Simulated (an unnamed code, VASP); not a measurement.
**Cross-check of NiS between VASP and the unnamed code**

Aim: how closely do two programs agree when they are given the same cell, functional and k mesh?

Calculated with the unnamed code; plane waves, with VASP 6.6.1 beside it; relaxation of cell and atoms at PBEsol.

### 1. The structure

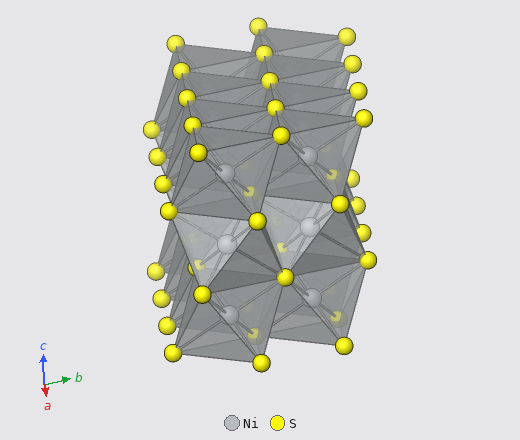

Start, viewed slightly off an axis; nickel light grey, sulfur yellow. 3×1×1 cells are drawn. Some periodic images of atoms are drawn too.

### 2. VASP: relaxation of cell and atoms, PBEsol

The relaxed volume is the usual yardstick between codes: its relative difference is about their pressure difference at one cell divided by the bulk modulus.

Lines of VASP's logs that name or quote its potential files are left out.

Input file INCAR:

```
SYSTEM = NiS
PREC = Accurate
ENCUT = 520
EDIFF = 1E-07
NELM = 100
ISMEAR = 0
SIGMA = 0.05
LREAL = .FALSE.
ALGO = Normal
GGA = PS
NBANDS = 26
ISPIN = 2
MAGMOM = 1 1 0 0
LASPH = .TRUE.
LMAXMIX = 4
LORBIT = 11
LWAVE = .FALSE.
LCHARG = .FALSE.
KPAR = 4
IBRION = 2
NSW = 50
ISIF = 3
EDIFFG = -0.005
```

Input file POSCAR:

```
NiS
1.0
    3.4053458360      0.0000000000      0.0000000000
   -1.7026729180      2.9491160027      0.0000000000
    0.0000000000      0.0000000000      5.0776002161
Ni S
2 2
Direct
    0.0000000000      0.0000000000      0.5000000000
    0.0000000000      0.0000000000      0.0000000000
    0.6666666667      0.3333333333      0.7500000000
    0.3333333333      0.6666666667      0.2500000000
```

Input file KPOINTS:

```
Automatic mesh
0
Gamma
16 16 10
0 0 0
```

PAW data sets: Ni and S (PBE family, release 64).

Started as:

```
$ mpirun -np 4 vasp_std
```

Numbers of over 12 decimals in the logs are rounded to 6 here.

Log:

```text
[banner, memory and clock lines left out]
running    4 mpi-ranks, on    1 nodes
 distrk:  each k-point on    1 cores,    4 groups
 distr:  one band on    1 cores,    1 groups

 POSCAR found type information on POSCAR NiS
 POSCAR found :  2 types and       4 ions
|                                                                             |
|               ----> ADVICE to this user running VASP <----                  |
|                                                                             |
|     You enforced a specific xc type in the INCAR file but a different       |
|     [... a line on the potential file left out ...]
|     I HOPE YOU KNOW WHAT YOU ARE DOING!                                     |
|                                                                             |

 LDA part: xc-table for (Slater+PW92), standard interpolation
 POSCAR, INCAR and KPOINTS ok, starting setup
 FFT: planning ... GRIDC
 FFT: planning ... GRID_SOFT
 FFT: planning ... GRID
 WAVECAR not read
 entering main loop
       N       E                     dE             d eps       ncg     rms          rms(c)
DAV:   1     0.218009143286E+03    0.21801E+03   -0.14191E+04 18992   0.144E+03
DAV:   2    -0.472547137696E+01   -0.22273E+03   -0.20568E+03 19144   0.309E+02
DAV:   3    -0.241369368224E+02   -0.19411E+02   -0.18427E+02 22666   0.998E+01
DAV:   4    -0.247356580376E+02   -0.59872E+00   -0.59515E+00 22658   0.170E+01
DAV:   5    -0.247534303219E+02   -0.17772E-01   -0.17763E-01 24382   0.308E+00    0.226E+01
DAV:   6    -0.268299009251E+02   -0.20765E+01   -0.24308E+01 21954   0.949E+01    0.245E+01
DAV:   7    -0.224934444405E+02    0.43365E+01   -0.95561E+00 22450   0.729E+01    0.792E+00
DAV:   8    -0.225708256537E+02   -0.77381E-01   -0.85225E-01 23348   0.648E+00    0.232E+00
DAV:   9    -0.225527920745E+02    0.18034E-01   -0.32135E-02 25556   0.305E+00    0.846E-01
DAV:  10    -0.225521827158E+02    0.60936E-03   -0.54499E-03 25304   0.612E-01    0.445E-01
DAV:  11    -0.225523078690E+02   -0.12515E-03   -0.14006E-03 26018   0.535E-01    0.186E-01
DAV:  12    -0.225523489864E+02   -0.41117E-04   -0.37172E-04 27304   0.195E-01    0.702E-02
DAV:  13    -0.225523659510E+02   -0.16965E-04   -0.29656E-05 22968   0.451E-02    0.412E-02
DAV:  14    -0.225523637845E+02    0.21665E-05   -0.35402E-06 25178   0.247E-02    0.266E-02
DAV:  15    -0.225523634352E+02    0.34927E-06   -0.40648E-06 28120   0.204E-02    0.204E-02
DAV:  16    -0.225523638382E+02   -0.40295E-06   -0.93396E-07 24638   0.114E-02    0.251E-03
DAV:  17    -0.225523638930E+02   -0.54847E-07   -0.78315E-08 10560   0.267E-03
   1 F= -.22552364E+02 E0= -.22550576E+02  d E =-.225524E+02  mag=    -0.0000
 curvature:   0.00 expect dE= 0.000E+00 dE for cont linesearch  0.000E+00
 trial: gam= 0.00000 g(F)=  0.508E-46 g(S)=  0.112E-04 ort = 0.000E+00 (trialstep = 0.100E+01)
 search vector abs. value=  0.112E-04
 reached required accuracy - stopping structural energy minimisation
```

From OUTCAR (step 2):

```text
ion  position               nearest neighbor table
   1  0.000  0.000  0.500-   3 2.34   4 2.34   3 2.34   4 2.34   3 2.34   4 2.34   2 2.54   2 2.54

  LATTYP: Found a hexagonal cell.
 ALAT       =     3.4053458360
 C/A-ratio  =     1.4910674159

 Subroutine GETGRP returns: Found 24 space group operations
 (whereof 12 operations were pure point group operations)

The static configuration has the point symmetry D_3d.
 The point group associated with its full space group is D_6h.

 Found    180 irreducible k-points:

   k-points           NKPTS =    180   k-points in BZ     NKDIM =    180   number of bands    NBANDS=     26

   dimension x,y,z NGX =    28 NGY =   28 NGZ =   40
   dimension x,y,z NGXF=    56 NGYF=   56 NGZF=   80

   ENCUT  =  520.0 eV  38.22 Ry    6.18 a.u.   6.33  6.33  9.44*2*pi/ulx,y,z

   NELECT =      32.0000    total number of electrons

 k-points in reciprocal lattice and weights: Automatic mesh
   0.00000000  0.00000000  0.00000000       0.000
   0.06250000  0.00000000  0.00000000       0.002
   0.12500000  0.00000000  0.00000000       0.002
   0.18750000  0.00000000  0.00000000       0.002
   0.25000000  0.00000000  0.00000000       0.002
   0.31250000  0.00000000  0.00000000       0.002
   0.37500000  0.00000000  0.00000000       0.002
   0.43750000  0.00000000  0.00000000       0.002
   0.50000000  0.00000000  0.00000000       0.001
[...]
0.37500000  0.25000000  0.50000000       0.002
   0.31250000  0.31250000  0.50000000       0.002

 average (electrostatic) potential at core
       1 -82.0879       2 -82.0879       3 -83.4078       4 -83.4078

 E-fermi :   9.3805

 spin component 1
 k-point     1 :       0.0000    0.0000    0.0000
  band No.  band energies     occupation
    ...
     12       7.6294      1.00000
     13       7.8476      1.00000
     14       7.8476      1.00000
     15       8.7337      1.00000
     16       9.1045      1.00000
     17      10.9878      0.00000
     18      10.9878      0.00000
     19      12.6405      0.00000
     20      14.2017      0.00000
     21      15.8949      0.00000
    ...

 k-point     2 :       0.0625    0.0000    0.0000
  band No.  band energies     occupation
    ...
     12       7.7083      1.00000
     13       7.8232      1.00000
     14       7.8462      1.00000
     15       8.9023      1.00000
     16       9.0921      1.00000
     17      10.7166      0.00000
     18      10.9410      0.00000
     19      13.0141      0.00000
     20      14.4567      0.00000
     21      15.8223      0.00000
    ...

 k-point     3 :       0.1250    0.0000    0.0000
  band No.  band energies     occupation
    ...
     12       7.7825      1.00000
     13       7.8362      1.00000
     14       7.8424      1.00000
     15       9.0481      1.00000
     16       9.2731      0.99881
     17      10.2169      0.00000
     18      10.8492      0.00000
     19      13.6688      0.00000
     20      15.0888      0.00000
     21      15.7988      0.00000
    ...

 k-point     4 :       0.1875    0.0000    0.0000
  band No.  band energies     occupation
    ...
     11       7.4662      1.00000
     12       7.7416      1.00000
     13       7.8381      1.00000
     14       7.8864      1.00000
     15       8.9667      1.00000
     16       9.6636      0.00000
     17       9.7047      0.00000
     18      10.8007      0.00000
     19      14.0413      0.00000
     20      15.6237      0.00000
    ...

 k-point     5 :       0.2500    0.0000    0.0000
  band No.  band energies     occupation
    ...
     12       7.6995      1.00000
     13       7.8288      1.00000
     14       7.8363      1.00000
     15       8.8262      1.00000
     16       9.2460      0.99993
     17       9.9652      0.00000
     18      10.8345      0.00000
     19      14.0347      0.00000
     20      15.6046      0.00000
     21      15.6871      0.00000
    ...

 k-point     6 :       0.3125    0.0000    0.0000
  band No.  band energies     occupation
    ...
     12       7.6556      1.00000
     13       7.7015      1.00000
     14       7.8403      1.00000
     15       8.6088      1.00000
     16       8.8954      1.00000
     17      10.1174      0.00000
     18      10.9255      0.00000
     19      13.9301      0.00000
     20      15.0246      0.00000
     21      15.2106      0.00000
    ...

  Total        0.0166592      0.0166592      0.0193047      0.0000000     -0.0000000      0.0000000
  in kB        0.5234232      0.5234232      0.6065449      0.0000000     -0.0000000      0.0000000
  external PRESSURE =       0.5511305 kB  Pullay stress =       0.0000000 kB

  energy-cutoff  :      520.00
  volume of cell :       50.99
      direct lattice vectors                 reciprocal lattice vectors
     3.405345836  0.000000000  0.000000000     0.293655930  0.169542330  0.000000000
    -1.702672918  2.949116003  0.000000000     0.000000000  0.339084661  0.000000000
     0.000000000  0.000000000  5.077600216     0.000000000  0.000000000  0.196943429

 POSITION                                       TOTAL-FORCE (eV/Angst)
 -----------------------------------------------------------------------------------
      0.00000      0.00000      2.53880         0.000000      0.000000     -0.000000
      0.00000      0.00000      0.00000         0.000000      0.000000     -0.000000
      1.70267      0.98304      3.80820         0.000000     -0.000000     -0.000000
     -0.00000      1.96608      1.26940        -0.000000      0.000000      0.000000
 -----------------------------------------------------------------------------------
    total drift:                               -0.000000      0.000000     -0.000000

  FREE ENERGIE OF THE ION-ELECTRON SYSTEM (eV)
  ---------------------------------------------------
  free  energy   TOTEN  =       -22.5523638930 eV

  energy  without entropy=      -22.5487880291  energy(sigma->0) =      -22.55057596

 reached required accuracy - stopping structural energy minimisation

 total charge
# of ion       s       p       d       tot
------------------------------------------
    1        0.417   0.519   8.454   9.390
    2        0.417   0.519   8.454   9.390
    3        1.349   2.277   0.000   3.626
    4        1.349   2.277   0.000   3.626
--------------------------------------------------
tot          3.532   5.593  16.907  26.032

 magnetization (x)
# of ion       s       p       d       tot
------------------------------------------
    1        0.000   0.000   0.000   0.000
    2        0.000   0.000   0.000   0.000
    3        0.000   0.000   0.000   0.000
    4        0.000   0.000   0.000   0.000
--------------------------------------------------
tot          0.000   0.000   0.000   0.000

[... 6 further parts left out ...]
```

(Part 1 of 2 ends here.)

[Lines on the potential files, build, host, timing and source positions are cut from VASP's logs without a mark.]

[Logs are printed without paths, hosts, clocks, repeated set-up lines and the standing remarks that a program may print on its own settings, such as how far it seeks lower states.]

[Hosts, paths, dates, database ids (printed as entryN), source tags and the programs' standing remarks are cut or masked in the printed files.]
